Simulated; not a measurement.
## Band gap of Be3N2 (R3m) from density functionals to GW

Wanted: a ladder of band gaps for Be3N2 (R3m), cheapest first.

Method: density functionals, hybrids and G0W0, plane waves, PAW.

### Step 1. Starting point

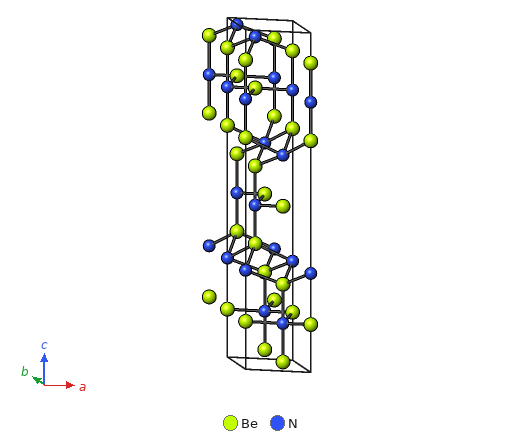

Start, viewed slightly off an axis; beryllium green, nitrogen blue. 1×2×1 cells are drawn. This picture shows the conventional cell, with its axes. Bonds to atoms that aren't drawn are left out. Some periodic images of atoms are drawn too.

The cell and positions are those that the Materials Project relaxed with its own functionals (PBE, PBE+U or r2SCAN), kept fixed.

### Step 2. LDA on the 10×10×10 mesh

The cheap functional maps the bands first; the places of the edges decide which points the dearer methods must see.

This step: DFT, LDA, plane waves, PAW; PAW set soft_1.

The input, input.yaml:

```yaml
crystal:
  lattice:
    - [1.4198050555, 0.819724831, 4.8662156628]
    - [-1.4198050555, 0.819724831, 4.8662156628]
    - [0.0, -1.639449662, 4.8662156628]
  atoms:
    - { symbol: Be, position: [0.85900108, 0.85900108, 0.85900108] }
    - { symbol: Be, position: [0.31769456, 0.31769456, 0.31769456] }
    - { symbol: Be, position: [0.08880677, 0.08880677, 0.08880677] }
    - { symbol: "N", position: [0.20416268, 0.20416268, 0.20416268] }
    - { symbol: "N", position: [0.70843491, 0.70843491, 0.70843491] }
kpoints:
  mp_grid: { grid: [10, 10, 10] }
  band_path:
    path:
      - [[0.0, 0.0, 0.0], [-0.5, -0.5, -0.5], [-0.5, -0.1855841, -0.8144159]]
      - [[-0.1855841, 0.1855841, -0.5], [0.0, 0.0, -0.5], [0.0, 0.0, 0.0], [0.0, 0.34279205, -0.34279205]]
      - [[-0.34279205, 0.0, -0.65720795], [-0.5, 0.0, -0.5], [0.0, 0.0, 0.0]]
    npoints: 10
hamiltonian:
  xc: lda
  pseudopotentials: { kind: paw, paw: { folder: soft_1 }, xc_functional: pbe }
scf:
  occupations: { method: fermi_dirac, width: 0.02 }
  n_extra_bands: 5
output:
  eigenvalues: true
  forces: true
  stress: true
  write_density: true
  write_potential: true
  elf: true
  volumetric_format: npy
```

Command:

```bash
$ dft run input.yaml --threads 2 --pin off --max-ram 73728MiB --backend cuda --events-out ev --progress --plain --runs-dir out --devices 1 --max-vram 13GiB
```

Numbers of over 12 decimals in the logs are rounded to 6 here.

Log:

```text
basis.fft_grid_basis auto: the FFT boxes are laid along the combinations [[1, -1, 0], [0, 1, 0], [0, -1, 1]] of the cell's own vectors, 2.840, 5.135 and 2.840 Å long. The dense box has 20×36×20 points. Along the cell's own vectors, as sized, it would have 36×36×36, 3.24 times as many. Of the 6 symmetry operations that the crystal satisfies within crystal.symmetry.tolerance (time reversal apart; of a slab, those that  [...]
scf.n_extra_bands = 5 over 8 filled bands (N_el = 16.0): the run solves 13 bands
GPUs: using 1 of 1 available (devices: 1).
Engine: dft, x86_64-unknown-linux-gnu
Pseudopotentials: kind: paw
Pseudopotential: Be, paw, valence charge 2, recommended cutoff 420 eV (normal), soft_1/Be.paw
Pseudopotential: N, paw, valence charge 5, recommended cutoff 420 eV (normal), soft_1/N.paw
Functional definition: SPW92
  exchange = slater_x
  correlation = pw_c
device memory: the entry about to start is reckoned to put 1.2 GiB on a device that reports 71.2 GiB free (of which the cap on the GPU budget leaves the run 13.0 GiB)
GPU FFT provider: cuFFT
GPU libraries: cuBLAS 13.8.2, cuFFT 12.4.0, cuSOLVER 12.3.4
Crystal: 5 atoms, lattice volume = 33.981 Å³
Basis set: ecut = 420 eV, 671 PW (Γ), FFT grids on a1−a2, a2, −a2+a3
Bands: 13, of which v1, the nominal top of the filled ones, is band 8 counted from 1 (7 counted from 0)
Symmetry: 6 space group operations
Space group: R3m (ITA 160), of the structure as read, at distance tolerance 3.2e-5 Å
k-points: 116 of 1000 (time reversal used)
Non-local potential: Be, projectors of the file, l = 0: 2, l = 1: 2, l = 2: 1
Non-local potential: N, projectors of the file, l = 0: 2, l = 1: 2, l = 2: 1
PAW form: soft (Blöchl's): semilocal exchange-correlation on the pseudo side does not see the compensation charge
PAW frozen core: Be, regenerated for the run's functional, and the local potential with it (the file was generated under x = pbe(κ = 0.804, μ = 0.219515), c = pbe(β = 0.066725))
PAW frozen core: N, regenerated for the run's functional, and the local potential with it (the file was generated under x = pbe(κ = 0.804, μ = 0.219515), c = pbe(β = 0.066725))
PAW one-centre angular grid: Be, 110 points (default); XC on 64 Gauss nodes
PAW one-centre angular grid: N, 110 points (default); XC on 64 Gauss nodes
Initial density: superposition of atomic densities (chi_scale 0.1, normalization cell, long waves kept (reshape's long-wave potential 0.01 eV rms))
Initial wavefunctions: pseudopotential atomic-orbital guess
GPU buffer pool allocated for 14400 grid points (all kernels)
GPU transforms: local potential and band sums: pruned to the plane-wave sphere, on 20×36×20
Functional: x = slater, c = lda
SCF iter   1: F=—  HF=-1020.105226 eV  |F-HF|=—  |Δ(HF+E_count)|=         —  Δρ=1.20e-1  dr2=5.70e0  ethr=3.10e-3  ⟨swp⟩=6.1  Hψ=9169  notcnv=0
preconditioner: auto → none  [insulator: Δε(μ)=4.431 eV  Ē_g=15.782 eV  σ=0.020 eV  W_gap=1.00  n_scr=2 (ndim 8)  ℏωp=25.5 eV  f_vac=0.000  D(μ)=0.00/eV (n_scr^D=0)  ε∞_Penn≈3.6]
SCF iter   2: F=—  HF=-1018.337313 eV  |F-HF|=—  |Δ(HF+E_count)|=    1.77e0  Δρ=3.38e-2  dr2=2.56e-1  ethr=3.10e-3  ⟨swp⟩=2.4  Hψ=3868  notcnv=0  defer=116
SCF iter   3: F=—  HF=-1018.280204 eV  |F-HF|=—  |Δ(HF+E_count)|=   5.71e-2  Δρ=1.23e-2  dr2=3.21e-2  ethr=1.60e-3  ⟨swp⟩=1.2  Hψ=2456  notcnv=0  defer=115
SCF iter   4: F=—  HF=-1018.275018 eV  |F-HF|=—  |Δ(HF+E_count)|=   5.19e-3  Δρ=1.07e-3  dr2=1.12e-3  ethr=2.01e-4  ⟨swp⟩=3.0  Hψ=2478  notcnv=0  defer=116
SCF iter   5: F=—  HF=-1018.274703 eV  |F-HF|=—  |Δ(HF+E_count)|=   3.15e-4  Δρ=3.53e-4  dr2=4.58e-5  ethr=7.03e-6  ⟨swp⟩=2.1  Hψ=2469  notcnv=0  defer=116
SCF iter   6: F=—  HF=-1018.274681 eV  |F-HF|=—  |Δ(HF+E_count)|=   2.24e-5  Δρ=9.22e-5  dr2=1.53e-6  ethr=2.86e-7  ⟨swp⟩=2.3  Hψ=2089  notcnv=0  defer=116
SCF iter   7: F=-1018.274681 eV  HF=-1018.274681 eV  |F-HF|=6.90e-9  |Δ(HF+E_count)|=   2.58e-7  Δρ=1.54e-5  dr2=3.31e-8  ethr=6.25e-10  ⟨swp⟩=13.2  Hψ=11226  notcnv=0
SCF 1 converged in 7 iterations: F = -1018.274681 eV  dr2 = 3.31e-8
[...]
device memory: the entry about to start is reckoned to put 0.8 GiB on a device that reports 70.8 GiB free (of which the cap on the GPU budget leaves the run 13.0 GiB)
NSCF: frozen V_eff on 73 k-points, pencils in batches of 32, up to order 60
SCF converged after 7 iterations
Free energy (F): -1018.274681 eV
Harris-Foulkes:  -1018.274681 eV  (|F-HF|=6.90e-9)
Internal energy: -1018.274681 eV  (E = F + TS)
E sigma→0 (E₀):  -1018.274681 eV
Fermi energy:    9.069606 eV
--- Per-component energies (eV) ---
  E_band       = 25.242604
  E_kinetic    = 328.377011
  E_local      = -382.542433  (includes V_loc(G=0)·N_el)
  E_nonlocal   = 84.312336
  E_hartree    = 129.203885
  E_xc         = -180.532582
  E_vxc        = -215.094218  (∫ρ·V_xc dr)
  E_paw        = -402.142647  (= ΣΔE_a)
  E_vpaw       = -48.221298  (= ΣTr[D̂ρ^β])
  E_aug_tail   = 0.001668  (compensation charges beyond the density's cutoff)
  E_ewald      = -595.202868
  E_core_change = 0.250949  (= ΣΔE_core)
  E_smearing   = -0.000000  (= −TS)
  E_closure    = -0.000000  (closes the sum)
  Σ components = -1018.274681   (vs F -1018.274681, Δ=0.00e0)
--- Forces (eV/Å), atoms counted from 1 ---
  atom   1  Be     0.00000000    -0.00000000     0.01245497
  atom   2  Be     0.00000000     0.00000000    -0.04420924
  atom   3  Be     0.00000000     0.00000000     0.04386887
  atom   4  N      0.00000000    -0.00000000    -0.04585367
  atom   5  N      0.00000000     0.00000000     0.03374851
  max |Σ_I F_I| component: 9.44e-6 eV/Å
--- Stress (GPa, compression-positive) ---
       -7.503171       0.000000       0.000000
        0.000000      -7.503171      -0.000000
        0.000000      -0.000000      -7.552858
  P = ⅓ Tr σ = -7.5197 GPa (-75.197 kbar)
--- Band table (eV; the first three rows and the last of 116) ---
  k-point 0: bands = [... 4 lower, 6.5143, 7.2654, 7.7181, 7.7181, 13.8227, 15.4859, 15.8758, 15.8758, ... 1 higher]
  k-point 1: bands = [... 4 lower, 6.2887, 7.0337, 7.2222, 7.4547, 14.1969, 15.5155, 16.0763, 16.3427, ... 1 higher]
  k-point 2: bands = [... 4 lower, 5.6519, 5.7666, 6.8518, 6.9082, 14.6427, 15.0838, 16.9639, 17.4220, ... 1 higher]
  k-point 115: bands = [... 4 lower, 6.7337, 6.7337, 7.3745, 7.3745, 14.6998, 16.5010, 16.6383, 16.6383, ... 1 higher]
```

Wall time 8.5 s (1 × NVIDIA H100 80GB HBM3 (shared by 6 runs) with 2 threads of AMD EPYC 7R13 (Zen 3), shared host); peak memory 0.96 GiB; 3.3 s of CPU time.

This step gave:

| Item | Value |
| --- | --- |
| pressure | -7.520 GPa |
| filled bands | 8 |
| gap | 2.703 eV |
| valence top at | Γ |
| conduction bottom at | F |
| least direct gap | 3.766 eV |

The gap is indirect, with the least direct gap 1.06 eV higher. The pressure of -8 GPa says that this functional would shrink the cell; it is kept.

### Step 3. r2SCAN on the 10×10×10 mesh

The meta-GGA depends on the orbitals through the kinetic-energy density, which usually opens the gap somewhat.

This step: DFT, r2SCAN, plane waves, PAW; PAW set soft_1.

The input, input.yaml:

```yaml
crystal:
  lattice:
    - [1.4198050555, 0.819724831, 4.8662156628]
    - [-1.4198050555, 0.819724831, 4.8662156628]
    - [0.0, -1.639449662, 4.8662156628]
  atoms:
    - { symbol: Be, position: [0.85900108, 0.85900108, 0.85900108] }
    - { symbol: Be, position: [0.31769456, 0.31769456, 0.31769456] }
    - { symbol: Be, position: [0.08880677, 0.08880677, 0.08880677] }
    - { symbol: "N", position: [0.20416268, 0.20416268, 0.20416268] }
    - { symbol: "N", position: [0.70843491, 0.70843491, 0.70843491] }
kpoints:
  mp_grid: { grid: [10, 10, 10] }
  band_path:
    path:
      - [0.0, 0.0, 0.0]
      - [-0.5, -0.5, -0.5]
      - [-0.5, -0.1855841, -0.8144159]
      - [-0.1855841, 0.1855841, -0.5]
      - [0.0, 0.0, -0.5]
      - [0.0, 0.34279205, -0.34279205]
      - [-0.34279205, 0.0, -0.65720795]
      - [-0.5, 0.0, -0.5]
    npoints: 1
hamiltonian:
  xc: r2scan
  pseudopotentials: { kind: paw, paw: { folder: soft_1 } }
scf:
  occupations: { method: fixed }
  n_extra_bands: 5
output:
  eigenvalues: true
  forces: true
  stress: true
```

Log:

```text
[...]
GPUs: using 1 of 1 available (devices: 1).
[...]
GPU FFT provider: cuFFT
GPU libraries: cuBLAS 13.8.2, cuFFT 12.4.0, cuSOLVER 12.3.4
Crystal: 5 atoms, lattice volume = 33.981 Å³
Basis set: ecut = 500 eV, 845 PW (Γ), FFT grids on a1−a3, a2−a3, a3, exchange–correlation on 96×96×160 points (64 copies of the dense FFT grid, shifted against one another)
Bands: 13, of which v1, the nominal top of the filled ones, is band 8 counted from 1 (7 counted from 0)
Symmetry: 6 space group operations
[...]
k-points: 116 of 1000 (time reversal used)
[...]
GPU buffer pool allocated for 23040 grid points (all kernels)
[...]
SCF iter   1: F=—  HF=-1056.384366 eV  |F-HF|=—  |Δ(HF+E_count)|=         —  Δρ=1.22e-1  dr2=5.91e0  dr2_τ=9.46e-1  ethr=3.10e-3  ⟨swp⟩=5.3  Hψ=8275  notcnv=0  defer=342
[...]
--- Forces (eV/Å), atoms counted from 1 ---
  atom   1  Be     0.00000000    -0.00000000     0.02104239
  atom   2  Be     0.00000000     0.00000000    -0.04419681
  atom   3  Be     0.00000000     0.00000000     0.03227694
  atom   4  N      0.00000000    -0.00000000    -0.01208056
  atom   5  N      0.00000000     0.00000000     0.00298852
  max |Σ_I F_I| component: 3.05e-5 eV/Å
--- Stress (GPa, compression-positive) ---
       -1.192586       0.000000       0.000000
        0.000000      -1.192586       0.000000
        0.000000       0.000000      -0.964867
  P = ⅓ Tr σ = -1.1167 GPa (-11.167 kbar)
--- Band table (eV; the first three rows and the last of 116) ---
  k-point 0: bands = [... 4 lower, 6.5768, 7.3214, 7.7757, 7.7757, 14.5085, 16.3841, 17.0006, 17.0006, ... 1 higher]
  k-point 1: bands = [... 4 lower, 6.3518, 7.0701, 7.2767, 7.5128, 14.9267, 16.5327, 17.0843, 17.4939, ... 1 higher]
  k-point 2: bands = [... 4 lower, 5.6391, 5.8268, 6.9062, 6.9608, 15.4882, 16.0280, 18.0432, 18.6451, ... 1 higher]
  k-point 115: bands = [... 4 lower, 6.8074, 6.8074, 7.4296, 7.4296, 15.4916, 17.4640, 17.8015, 17.8015, ... 1 higher]
[key lines of the parts left out:]
SCF converged after 9 iterations
Free energy (F): -1055.473869 eV
Fermi energy:    7.775664 eV
```

Wall time 5.6 s (1 × NVIDIA H100 80GB HBM3 (shared by 6 runs) with 2 threads); peak memory 0.96 GiB.

This step gave:

| Quantity | Value |
| --- | --- |
| pressure | -1.117 GPa |
| gap | 3.413 eV |
| valence top at | Γ |
| conduction bottom at | F |
| least direct gap | 4.487 eV |

The gap stands +0.71 eV against LDA.

### Step 4. HSE06 on the 6×6×6 mesh

HSE06 mixes in a quarter of exact exchange at short range. Exchange couples all pairs of k points, which makes a full band path dear, so levels are read on the mesh and at chosen points.

This step: DFT, HSE06, plane waves, PAW; PAW set soft_1.

input.yaml: that of step 3 with these lines changed.

```diff
@@ -12,3 +12,3 @@
 kpoints:
-  mp_grid: { grid: [10, 10, 10] }
+  mp_grid: { grid: [6, 6, 6] }
   band_path:
@@ -25,3 +25,3 @@
 hamiltonian:
-  xc: r2scan
+  xc: hse06
   pseudopotentials: { kind: paw, paw: { folder: soft_1 } }
@@ -32,3 +32 @@
   eigenvalues: true
-  forces: true
-  stress: true
```

Log:

```text
[...]
GPUs: using 1 of 1 available (devices: 1).
[...]
davidson cushion auto → on  (no smearing: the cushion is to keep the highest requested band from converging to the state above it; pin scf.eigensolver.cushion to override)
[...]
GPU FFT provider: cuFFT
GPU libraries: cuBLAS 13.8.2, cuFFT 12.4.0, cuSOLVER 12.3.4
Crystal: 5 atoms, lattice volume = 33.981 Å³
Basis set: ecut = 420 eV, 671 PW (Γ), FFT grids on a1−a3, a2−a3, a3
[...]
Fermi energy:    7.078813 eV
[...]
--- Band table (eV; the first three rows and the last of 32) ---
  k-point 0: bands = [... 4 lower, 5.8487, 6.6513, 7.0788, 7.0788, 14.6048, 16.4828, 17.0338, 17.0338, ... 1 higher]
  k-point 1: bands = [... 4 lower, 5.2677, 5.3587, 6.3833, 6.4052, 15.4754, 16.2099, 17.8640, 18.2899, ... 1 higher]
  k-point 2: bands = [... 4 lower, 2.7308, 4.3322, 5.2706, 5.4043, 14.6931, 15.8552, 18.6971, 18.9748, ... 1 higher]
  k-point 31: bands = [... 4 lower, 6.1151, 6.1151, 6.6918, 6.6918, 15.6358, 17.5879, 17.8457, 17.8457, ... 1 higher]
[key lines of the parts left out:]
Free energy (F): -1051.773619 eV
```

The job ended after 18 s (1 × NVIDIA H100 80GB HBM3 (shared by 6 runs) with 2 threads; peak memory 1.5 GiB).

This step gave:

```
gap                  : 4.019 eV
valence top at       : Γ
conduction bottom at : F
least direct gap     : 5.110 eV
```

The gap stands +1.32 eV against LDA.

### Step 5. PBE0 on the 6×6×6 mesh

PBE0 keeps its quarter of exact exchange at all distances, which suits crystals with ε∞ near 4 best.

This step: DFT, PBE0, plane waves, PAW; PAW set soft_1.

input.yaml: that of step 4 with these lines changed.

```diff
@@ -25,3 +25,3 @@
 hamiltonian:
-  xc: hse06
+  xc: pbe0
   pseudopotentials: { kind: paw, paw: { folder: soft_1 } }
```

Log:

```text
[...]
GPUs: using 1 of 1 available (devices: 1).
[...]
GPU FFT provider: cuFFT
GPU libraries: cuBLAS 13.8.2, cuFFT 12.4.0, cuSOLVER 12.3.4
Crystal: 5 atoms, lattice volume = 33.981 Å³
Basis set: ecut = 420 eV, 671 PW (Γ), FFT grids on a1−a3, a2−a3, a3
Bands: 13, of which v1, the nominal top of the filled ones, is band 8 counted from 1 (7 counted from 0)
Symmetry: 6 space group operations
[...]
k-points: 32 of 216 (time reversal used)
[...]
Fermi energy:    6.695876 eV
[...]
--- Band table (eV; the first three rows and the last of 32) ---
  k-point 0: bands = [... 4 lower, 5.4614, 6.2707, 6.6959, 6.6959, 14.9700, 16.8630, 17.4212, 17.4212, ... 1 higher]
  k-point 1: bands = [... 4 lower, 4.8779, 4.9604, 5.9942, 6.0205, 15.8506, 16.5929, 18.2544, 18.6849, ... 1 higher]
  k-point 2: bands = [... 4 lower, 2.3162, 3.9392, 4.8737, 5.0109, 15.0708, 16.2401, 19.0900, 19.3695, ... 1 higher]
  k-point 31: bands = [... 4 lower, 5.7310, 5.7310, 6.3019, 6.3019, 16.0158, 17.9752, 18.2373, 18.2373, ... 1 higher]
[key lines of the parts left out:]
Free energy (F): -1052.020784 eV
```

Wall time 12 s (1 × NVIDIA H100 80GB HBM3 (shared by 6 runs) with 2 threads); peak memory 1.5 GiB; 16 s of CPU time.

This step gave:

```yaml
gap: 4.756 eV
valence_top_at: Γ
conduction_bottom_at: F
least_direct_gap: 5.848 eV
```

The gap stands +2.05 eV against LDA.

### Step 6. G0W0@LDA, 8×8×8 mesh, 269 empty bands, screening to 230 eV, PAW set soft_1 files

G0W0 replaces the xc potential by the self-energy, built once from these orbitals. Only a window of levels is corrected, while the sums run over the empty bands that the input names. This step takes PAW set soft_1 files.

This step: G0W0 on LDA, plane waves, PAW; PAW set soft_1.

The input, input.yaml:

```yaml
crystal:
  lattice:
    - [1.4198050555, 0.819724831, 4.8662156628]
    - [-1.4198050555, 0.819724831, 4.8662156628]
    - [0.0, -1.639449662, 4.8662156628]
  atoms:
    - { symbol: Be, position: [0.85900108, 0.85900108, 0.85900108] }
    - { symbol: Be, position: [0.31769456, 0.31769456, 0.31769456] }
    - { symbol: Be, position: [0.08880677, 0.08880677, 0.08880677] }
    - { symbol: "N", position: [0.20416268, 0.20416268, 0.20416268] }
    - { symbol: "N", position: [0.70843491, 0.70843491, 0.70843491] }
kpoints:
  mp_grid: { grid: [8, 8, 8] }
hamiltonian:
  xc: lda
  pseudopotentials: { kind: paw, paw: { folder: soft_1 }, xc_functional: pbe }
scf:
  occupations: { method: fixed }
gw:
  n_empty_bands: 269
  ecut_chi: 230.0
  qp_bands: [v2, c2]
  qp_kpoints: band_edges
  screening: { model: contour_deformation }
```

Log:

```text
GPUs: using 1 of 1 available (devices: 1).
[...]
GPU FFT provider: cuFFT
GPU libraries: cuBLAS 13.8.2, cuFFT 12.4.0, cuSOLVER 12.3.4
Crystal: 5 atoms, lattice volume = 33.981 Å³
Basis set: ecut = 420 eV, 671 PW (Γ)
Bands: 13, of which v1, the nominal top of the filled ones, is band 8 counted from 1 (7 counted from 0)
Symmetry: 6 space group operations
[...]
k-points: 65 of 512 (time reversal used)
[...]
1    10     15.3978    -6.5783    -5.1308   -12.8198  0.8226    16.5180    16.5085  root
[...]
64     7      7.3745   -21.9219     2.9177   -17.9960  0.7934     6.3583     6.3663  root
    64     8      7.3745   -21.9219     2.9177   -17.9960  0.7934     6.3583     6.3663  root
    64     9     14.6998    -9.3031    -5.3345   -15.5510  0.8040    15.6201    15.6131  root
    64    10     16.5010    -9.0270    -5.5897   -15.5946  0.7903    17.4884    17.4789  root
[key lines of the parts left out:]
SCF converged after 9 iterations
Free energy (F): -1018.274541 eV
Fermi energy:    7.718131 eV
```

Elapsed: 2.1 min, on 1 × NVIDIA H100 80GB HBM3 (shared by 6 runs) with 2 threads; peak memory 2.1 GiB.

Numbers from this step:

- bands summed: 277
- RPA ε∞ on this mesh (eigenvalues): 4.379, 4.379, 4.869
- plane waves in the screening matrix: 271
- G0W0 gap on the mesh: 4.355 eV
- k of the valence top: 0, 0, 0
- k of the conduction bottom: 0, -0.5, -0.5
- starting gap on the mesh: 2.703 eV
- least direct G0W0 gap on the computed points: 5.409 eV

The gap on the mesh goes from 2.70 eV to 4.35 eV, a correction of +1.65 eV. Between the two edge states, bare exchange in place of the xc potential would open the gap by 8.52 eV, and correlation takes back 6.87 eV.

(Continued in part 2 of 2.)

[Paths, hosts, dates, memory and timing lines, banners, echoed tables and standing remarks are left out of the program output.]

[Logs are printed without paths, hosts, clocks, repeated set-up lines and the standing remarks that a program may print on its own settings, such as how far it seeks lower states.]

[Runs of the session that timed out or met a known fault of the program may be left out.]

[Cells called generated may have been cut or substituted from an entry of the Crystallography Open Database or the Materials Project.]

[Hosts, paths, dates, database ids (printed as entryN), source tags and the programs' standing remarks are cut or masked in the printed files.]
